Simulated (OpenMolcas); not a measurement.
## Multiconfigurational calculation for Co²⁺

System: Co²⁺, among 6 point charges of −2.2 e at 1.66 Å, trigonal prism (D3h), axial distortion 0.94, whose field is part of the energies.
Method: state-averaged CASSCF, active space 7 electrons in the shell 3d, basis ANO-RCC-VDZP, DKH2 scalar Hamiltonian, spin-orbit coupling by RASSI with atomic mean-field integrals (OpenMolcas).

The program's output (extracts):
```
--- SEWARD ---
Basis set label: CO.ANO-RCC...5S4P2D1F.

      Electronic valence basis set:
      ------------------
      Associated Effective Charge  27.000000 au
      Associated Actual Charge     27.000000 au
      Nuclear Model: Point charge

      Shell  nPrim  nBasis  Cartesian Spherical Contaminant
         s      21       5        X
         p      15       4        X
         d      10       2                 X
         f       6       1                 X
                  Relativistic Douglas-Kroll-Hess integrals:
                    - DKH order of Hamiltonian: 2
                    - DKH order of Properties : 0
                  Atomic mean-field integrals
--- RASSCF ---
Wave function specifications:
      -----------------------------

      Number of closed shell electrons          18
      Number of electrons in active shells       7
      Max number of holes in RAS1 space          0
      Max nr of electrons in RAS3 space          0
      Number of inactive orbitals                9
      Number of active orbitals                  5
      Number of secondary orbitals              20
      Spin quantum number                      1.5
      State symmetry                             1
Orbital specifications:
      -----------------------

      Symmetry species                           1
                                                 a
      Frozen orbitals                            0
      Inactive orbitals                          9
      Active orbitals                            5
      RAS1 orbitals                              0
      RAS2 orbitals                              5
      RAS3 orbitals                              0
      Secondary orbitals                        20
      Deleted orbitals                           0
      Number of basis functions                 34
      Number of CSFs                            10
      Number of root(s) required                10
      Iter CI   SX   CI       RASSCF       Energy    max ROT     max BLB   max BLB  Level Ln srch  Step   QN
          iter iter root      energy       change     param      element    value   shift minimum  type update
 Nr of preliminary CI iterations:   1
      Total energies have been shifted. Add                -1000.00 au
        1   1    7    0  -399.39452161    0.00E+00  -1.01E-01*  13  26 1  2.42E-01*  0.00   0.00    SX    NO
        2   1    7    0  -399.41242895   -1.79E-02*  8.41E-02    8  21 1  2.04E-01*  0.00   0.00    SX    NO
        3   1    7    0  -399.41039687    2.03E-03*  7.31E-02    9  22 1 -1.99E-01*  0.00   0.00    SX    NO
        4   1    7    0  -399.41369669   -3.30E-03* -7.57E-02    8  21 1  1.95E-01*  0.00   0.00    SX    NO
        5   1    7    0  -399.41068390    3.01E-03*  2.42E-02    9  22 1 -1.98E-01*  0.00   0.49    LS   YES
        6   1    7    0  -399.44069431   -3.00E-02* -2.59E-02    9  22 1 -7.09E-02*  0.00   1.59    SX   YES
        7   1    7    0  -399.44233908   -1.64E-03* -2.20E-02    8  21 1  6.05E-02*  0.00   0.55    SX   YES
        8   1    6    0  -399.44305077   -7.12E-04*  1.93E-02    7  20 1 -5.18E-02*  0.00   0.53    SX   YES
        9   1    6    0  -399.44360273   -5.52E-04*  1.73E-02    8  21 1  4.62E-02*  0.00   0.53    SX   YES
       10   1    6    0  -399.44389165   -2.89E-04*  1.59E-02    7  20 1 -4.20E-02*  0.00   0.52    SX   YES
        ...
       42   1    6    0  -399.44511741    2.64E-07*  5.58E-03    7  20 1 -2.01E-02*  0.00   0.50    SX   YES
       43   1    6    0  -399.44541844   -3.01E-04* -1.62E-03    8  21 1  8.27E-03*  0.00   0.71    QN   YES
       44   1    4    0  -399.44547871   -6.03E-05* -2.11E-06    8  21 1  2.52E-05   0.00   1.00    QN   YES
       45   1    3    0  -399.44547871   -2.24E-10  -4.43E-07    8  21 1  3.23E-06   0.00   1.17    QN   YES
      Convergence after 45 iterations
       46   1    3    0  -399.44547871   -5.46E-12  -4.43E-07    6  15 1 -5.19E-08   0.00   1.17    QN   YES
      Natural orbitals and occupation numbers for root  1
      sym 1:   1.935094   1.064906   1.000000   1.064906   1.935094
      Natural orbitals and occupation numbers for root  2
      sym 1:   1.000000   1.000000   2.000000   1.000000   2.000000
      Natural orbitals and occupation numbers for root  3
      sym 1:   2.000000   2.000000   1.000000   1.000000   1.000000
::    RASSCF root number  1 Total energy:  -1399.50393482
::    RASSCF root number  2 Total energy:  -1399.49926109
::    RASSCF root number  3 Total energy:  -1399.49926107
::    RASSCF root number  4 Total energy:  -1399.47857632
::    RASSCF root number  5 Total energy:  -1399.47857632
::    RASSCF root number  6 Total energy:  -1399.46311111
::    RASSCF root number  7 Total energy:  -1399.46311111
::    RASSCF root number  8 Total energy:  -1399.36962353
::    RASSCF root number  9 Total energy:  -1399.34966589
::    RASSCF root number 10 Total energy:  -1399.34966581
--- RASSCF ---
Wave function specifications:
      -----------------------------

      Number of closed shell electrons          18
      Number of electrons in active shells       7
      Max number of holes in RAS1 space          0
      Max nr of electrons in RAS3 space          0
      Number of inactive orbitals                9
      Number of active orbitals                  5
      Number of secondary orbitals              20
      Spin quantum number                      0.5
      State symmetry                             1
Orbital specifications:
      -----------------------

      Symmetry species                           1
                                                 a
      Frozen orbitals                            0
      Inactive orbitals                          9
      Active orbitals                            5
      RAS1 orbitals                              0
      RAS2 orbitals                              5
      RAS3 orbitals                              0
      Secondary orbitals                        20
      Deleted orbitals                           0
      Number of basis functions                 34
      Number of CSFs                            40
      Number of root(s) required                40
      Iter CI   SX   CI       RASSCF       Energy    max ROT     max BLB   max BLB  Level Ln srch  Step   QN
          iter iter root      energy       change     param      element    value   shift minimum  type update
 Nr of preliminary CI iterations:   1
      Total energies have been shifted. Add                -1000.00 au
        1   1    4    0  -399.32561383    0.00E+00   7.72E-03   13  26 1 -1.70E-02*  0.00   0.00    SX    NO
        2   1    6    0  -399.32571799   -1.04E-04* -5.51E-03    7  21 1 -1.97E-02*  0.00   0.00    SX    NO
        3   1    6    0  -399.32568402    3.40E-05*  6.41E-03    7  21 1  1.80E-02*  0.00   0.00    SX    NO
        4   1    6    0  -399.32563521    4.88E-05* -6.78E-03    7  21 1 -1.99E-02*  0.00   0.00    SX    NO
        5   1    6    0  -399.32558575    4.95E-05*  4.98E-03    7  21 1  2.12E-02*  0.00   0.48    SX   YES
        6   1    6    0  -399.32591809   -3.32E-04* -1.44E-03    7  21 1 -8.80E-03*  0.00   0.71    QN   YES
        7   1    4    0  -399.32598801   -6.99E-05*  2.02E-05    9  22 1 -9.63E-05   0.00   1.01    QN   YES
        8   1    3    0  -399.32598802   -1.19E-08*  2.43E-07    8  20 1  2.94E-06   0.00   1.00    QN   YES
        9   1    2    0  -399.32598802   -2.27E-12  -5.36E-08    7  21 1  4.59E-07   0.00   2.50    QN   YES
      Convergence after  9 iterations
       10   1    2    0  -399.32598802   -6.82E-13  -5.36E-08   12  25 1  2.20E-08   0.00   2.50    QN   YES
      Natural orbitals and occupation numbers for root  1
      sym 1:   1.926030   1.979366   1.034755   0.139437   1.920412
      Natural orbitals and occupation numbers for root  2
      sym 1:   1.926030   0.139437   1.979366   1.034755   1.920412
      Natural orbitals and occupation numbers for root  3
      sym 1:   1.931861   1.098555   1.018862   1.018861   1.931861
::    RASSCF root number  1 Total energy:  -1399.44494553
::    RASSCF root number  2 Total energy:  -1399.44494547
::    RASSCF root number  3 Total energy:  -1399.42759597
::    RASSCF root number  4 Total energy:  -1399.42008465
::    RASSCF root number  5 Total energy:  -1399.41547495
::    RASSCF root number  6 Total energy:  -1399.41547495
::    RASSCF root number  7 Total energy:  -1399.40208890
::    RASSCF root number  8 Total energy:  -1399.40208890
::    RASSCF root number  9 Total energy:  -1399.40199315
::    RASSCF root number 10 Total energy:  -1399.40199315
::    RASSCF root number 11 Total energy:  -1399.39880941
::    RASSCF root number 12 Total energy:  -1399.39880938
::    RASSCF root number 13 Total energy:  -1399.38728532
::    RASSCF root number 14 Total energy:  -1399.38728532
::    RASSCF root number 15 Total energy:  -1399.37818779
::    RASSCF root number 16 Total energy:  -1399.37818779
::    RASSCF root number 17 Total energy:  -1399.36755339
::    RASSCF root number 18 Total energy:  -1399.35657491
::    RASSCF root number 19 Total energy:  -1399.35657491
::    RASSCF root number 20 Total energy:  -1399.35622934
::    RASSCF root number 21 Total energy:  -1399.35622933
::    RASSCF root number 22 Total energy:  -1399.33484235
::    RASSCF root number 23 Total energy:  -1399.33484231
::    RASSCF root number 24 Total energy:  -1399.32767094
::    RASSCF root number 25 Total energy:  -1399.30934688
::    RASSCF root number 26 Total energy:  -1399.30934688
::    RASSCF root number 27 Total energy:  -1399.29828853
::    RASSCF root number 28 Total energy:  -1399.29828853
::    RASSCF root number 29 Total energy:  -1399.28219359
::    RASSCF root number 30 Total energy:  -1399.28219359
--- RASSI ---
SPIN-FREE ENERGIES:
  (Shifted by EMIN (a.u.) =      -1399.5039348151)

 SF State       Relative EMIN(au)   Rel lowest level(eV)    D:o, cm**(-1)      L_eff

     1             0.0000000000        0.0000000000              0.0000         2.1
     2             0.0046737261        0.1271785649           1025.7643         3.0
     3             0.0046737429        0.1271790219           1025.7680         3.0
     4             0.0253584909        0.6900396916           5565.5455         3.0
     5             0.0253584909        0.6900396916           5565.5455         3.0
     6             0.0408237063        1.1108696406           8959.7679         2.9
     7             0.0408237073        1.1108696660           8959.7681         2.9
    11             0.0589892875        1.6051802863          12946.6521         3.9
    12             0.0589893444        1.6051818354          12946.6646         3.9
    13             0.0763388418        2.0772857098          16754.4392         4.8
    14             0.0838501689        2.2816793340          18402.9849         3.8
    15             0.0884598647        2.4071155446          19414.6962         4.1
    16             0.0884598647        2.4071155446          19414.6962         4.1
    17             0.1018459176        2.7713686020          22352.5952         4.3
    18             0.1018459176        2.7713686020          22352.5952         4.3
    19             0.1019416616        2.7739739289          22373.6086         3.5
    20             0.1019416672        2.7739740812          22373.6098         3.5
    21             0.1051254070        2.8606080545          23072.3600         4.3
    22             0.1051254391        2.8606089266          23072.3670         4.3
    23             0.1166494978        3.1741945407          25601.6055         4.1
    24             0.1166494978        3.1741945407          25601.6055         4.1
    25             0.1257470208        3.4217507526          27598.2810         2.4
    26             0.1257470217        3.4217507781          27598.2812         2.4
     8             0.1343112825        3.6547961855          29477.9192         2.3
    27             0.1363814246        3.7111276224          29932.2629         1.7
    28             0.1473599077        4.0098673650          32341.7614         4.8
    29             0.1473599077        4.0098673650          32341.7614         4.8
    30             0.1477054723        4.0192706565          32417.6041         3.9
    31             0.1477054850        4.0192710043          32417.6069         3.9
     9             0.1542689227        4.1978712407          33858.1149         1.2
    10             0.1542690042        4.1978734593          33858.1328         1.2
    32             0.1690924658        4.6012403974          37111.5066         2.3
    33             0.1690925019        4.6012413800          37111.5145         2.3
    34             0.1762638726        4.7963843192          38685.4485         2.1
    35             0.1945879364        5.2950074957          42707.1156         5.0
    36             0.1945879364        5.2950074957          42707.1156         5.0
    37             0.2056462836        5.5959204539          45134.1423         4.7
    38             0.2056462836        5.5959204539          45134.1423         4.7
    39             0.2217412211        6.0338860129          48666.5727         2.8
    40             0.2217412289        6.0338862261          48666.5745         2.8
Eigenvalues of complex Hamiltonian:
   -----------------------------------
  (Shifted by EMIN (a.u.) =      -1399.5039348151)

 SO State       Relative EMIN(au)   Rel lowest level(eV)    D:o, cm**(-1)     J-value

     1            -0.0003139640        0.0000000000              0.0000         2.4
     2            -0.0003139640        0.0000000000              0.0000         2.4
     3            -0.0003109209        0.0000828061              0.6679         2.8
     4            -0.0003109209        0.0000828061              0.6679         2.8
     5             0.0021560284        0.0672119161            542.1007         2.7
     6             0.0021560284        0.0672119161            542.1007         2.7
     7             0.0034751595        0.1031073033            831.6165         3.1
     8             0.0034751595        0.1031073033            831.6165         3.1
     9             0.0049837336        0.1441576948           1162.7102         3.1
    10             0.0049837336        0.1441576948           1162.7102         3.1
    11             0.0066271142        0.1888763596           1523.3906         2.7
    12             0.0066271142        0.1888763596           1523.3906         2.7
    13             0.0215939973        0.5961459952           4808.2417         1.7
    14             0.0215939973        0.5961459952           4808.2417         1.7
    15             0.0242284311        0.6678325910           5386.4331         2.0
    16             0.0242284311        0.6678325910           5386.4331         2.0
    17             0.0266290029        0.7331554796           5913.2977         1.9
    18             0.0266290029        0.7331554796           5913.2977         1.9
    19             0.0288372818        0.7932458096           6397.9589         1.5
    20             0.0288372818        0.7932458096           6397.9589         1.5
    21             0.0398351258        1.0925123883           8811.7067         2.9
    22             0.0398351258        1.0925123883           8811.7067         2.9
    23             0.0405728537        1.1125869890           8973.6192         3.1
    24             0.0405728537        1.1125869890           8973.6192         3.1
    25             0.0411724007        1.1289014938           9105.2046         3.1
    26             0.0411724007        1.1289014938           9105.2046         3.1
    27             0.0416482527        1.1418500861           9209.6420         2.9
    28             0.0416482527        1.1418500861           9209.6420         2.9
    29             0.0574605570        1.5721248064          12680.0417         3.9
    30             0.0574605570        1.5721248064          12680.0417         3.9
    31             0.0601167674        1.6444039740          13263.0125         3.9
    32             0.0601167674        1.6444039740          13263.0125         3.9
    33             0.0759766140        2.0759723843          16743.8465         4.9
    34             0.0759766140        2.0759723843          16743.8465         4.9
    35             0.0844592814        2.3067975239          18605.5768         3.8
    36             0.0844592814        2.3067975239          18605.5768         3.8
    37             0.0880968111        2.4057797486          19403.9223         3.6
    38             0.0880968111        2.4057797486          19403.9223         3.6
    39             0.0886051865        2.4196133483          19515.4978         3.6
    40             0.0886051865        2.4196133483          19515.4978         3.6
    41             0.0997034402        2.7216122162          21951.2829         2.2
Weights of the five most important spin-orbit-free states for each spin-orbit state.

 SO State  Total energy (au)           Spin-free states, spin, and weights
 -------------------------------------------------------------------------------------------------------
    1        -0.000314       1 1.5  0.9937   11 0.5  0.0010   12 0.5  0.0010    7 1.5  0.0010    6 1.5  0.0010
    2        -0.000314       1 1.5  0.9937   11 0.5  0.0010   12 0.5  0.0010    7 1.5  0.0010    6 1.5  0.0010
    3        -0.000311       1 1.5  0.9931    6 1.5  0.0022    7 1.5  0.0022   14 0.5  0.0004   12 0.5  0.0004
    4        -0.000311       1 1.5  0.9931    6 1.5  0.0022    7 1.5  0.0022   14 0.5  0.0004   12 0.5  0.0004
    5         0.002156       2 1.5  0.4961    3 1.5  0.4961    4 1.5  0.0035    5 1.5  0.0035   23 0.5  0.0004
    6         0.002156       2 1.5  0.4961    3 1.5  0.4961    5 1.5  0.0035    4 1.5  0.0035   23 0.5  0.0004
    7         0.003475       2 1.5  0.4936    3 1.5  0.4935    5 1.5  0.0040    4 1.5  0.0040    6 1.5  0.0019
    8         0.003475       2 1.5  0.4936    3 1.5  0.4935    5 1.5  0.0040    4 1.5  0.0040    6 1.5  0.0019
    9         0.004984       3 1.5  0.4934    2 1.5  0.4934    4 1.5  0.0027    5 1.5  0.0027    6 1.5  0.0025
   10         0.004984       3 1.5  0.4934    2 1.5  0.4934    4 1.5  0.0027    5 1.5  0.0027    6 1.5  0.0025
   11         0.006627       3 1.5  0.4963    2 1.5  0.4963    6 1.5  0.0019    7 1.5  0.0019    1 1.5  0.0011
   12         0.006627       3 1.5  0.4963    2 1.5  0.4963    6 1.5  0.0019    7 1.5  0.0019    1 1.5  0.0011
```

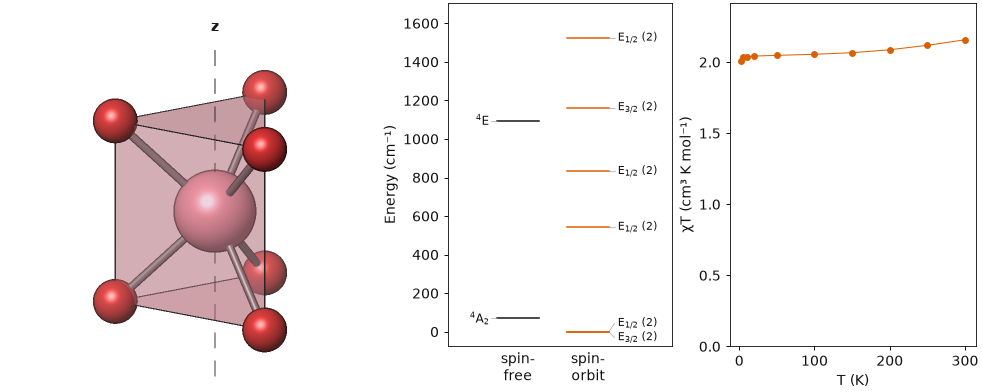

Fig. 1: Co²⁺ (3d⁷) among 6 point charges of −2.2 e at 1.66 Å, arranged as: trigonal prism (D3h), axial distortion 0.94, with its levels and susceptibility. Labels give the representation in O, Td, D4 or D3 as the site allows (double group for half-integer spin) where it could be assigned and, in brackets, the degeneracy; spin-free states, where drawn, share the zero of the spin-orbit levels. Powder susceptibility by Van Vleck's formula. The ground level is E₃/₂, a Kramers doublet, 100 % from states of spin multiplicity 4. Its principal g values are 0.00, 0.00 and 5.99, easy-axis. The next level lies at 0.67 cm⁻¹ (E₁/₂). The lowest spin-free state is ⁴A₂; of the same spin there follows at 1,030 cm⁻¹ (⁴E) above it. χT is 2.01 cm³ K mol⁻¹ at 2 K and 2.16 at 300 K, an effective moment of 4.15 μB.

Input:
```
&GATEWAY
Coord
1

Co 0.0 0.0 0.0
Basis=ANO-RCC-VDZP
Group=NoSym
NoMove
AngMom=0.0 0.0 0.0
AMFI
XField
6 Angstrom 0
1.197199 0.000000 1.149919 -2.200000
-0.598600 1.036805 1.149919 -2.200000
-0.598600 -1.036805 1.149919 -2.200000
1.197199 0.000000 -1.149919 -2.200000
-0.598600 1.036805 -1.149919 -2.200000
-0.598600 -1.036805 -1.149919 -2.200000
&SEWARD
&RASSCF
FileOrb=start.orb
Symmetry=1
Spin=4
nActEl=7 0 0
Inactive=9
Ras2=5
CIRoot=10 10 1
SDav=10
CIMx=300
Iter=120 100
PrWF=0.3
OrbListing=Nothing
MaxOrb=0
SupSym
1
10 10 11 12 13 14 23 24 25 26 27
>>> COPY $Project.JobIph JOB001
&RASSCF
FileOrb=start.orb
Symmetry=1
Spin=2
nActEl=7 0 0
Inactive=9
Ras2=5
CIRoot=40 40 1
SDav=40
CIMx=300
Iter=120 100
PrWF=0.3
OrbListing=Nothing
MaxOrb=0
SupSym
1
10 10 11 12 13 14 23 24 25 26 27
>>> COPY $Project.JobIph JOB002
&RASSI
NrOfJobIphs=2 10 40
1 2 3 4 5 6 7 8 9 10
1 2 3 4 5 6 7 8 9 10 11 12 13 14 15 16 17 18 19 20 21 22 23 24 25 26 27
28 29 30 31 32 33 34 35 36 37 38 39 40
IphNames
JOB001
JOB002
EJob
SpinOrbit
DIPRint=1.0
SOCoupling=1000.0
Subsets=2
Property=9
'ANGMOM' 1 'ANGMOM' 2 'ANGMOM' 3 'MLTPL  1' 1 'MLTPL  1' 2 'MLTPL  1' 3
'AMFI' 1 'AMFI' 2 'AMFI' 3
SOProperty=3
'ANGMOM' 1 'ANGMOM' 2 'ANGMOM' 3
```

The file start.orb holds starting orbitals from an earlier step. A driver script formed the levels outside the program, from RASSI's spin-orbit matrix and the active-space energies, averaged over the components of each term or state.

Launched with:
```bash
OMP_NUM_THREADS=1 MOLCAS_MEM=1689 MOLCAS_PROJECT=a pymolcas a.inp > a.log  # once for each step of the input, in one work folder
```

Key numbers:

- outcome: converged
- energy of the lowest spin-free term: −1399.50393 hartree
- energy of the lowest spin-orbit level: −1399.50425 hartree
- largest spread among components of a term: 0.0 cm⁻¹
- hardware: 1 thread of Intel Xeon (Granite Rapids), 64 GiB of memory available, shared host
- wall time: 11 s

Notes:

Without dynamic correlation the splittings between terms come out too large, often by 20 to 50 %. Limits: point charges lack covalency, field too small at true ligand charges; small active space favours high spin, ground spin may be wrong.
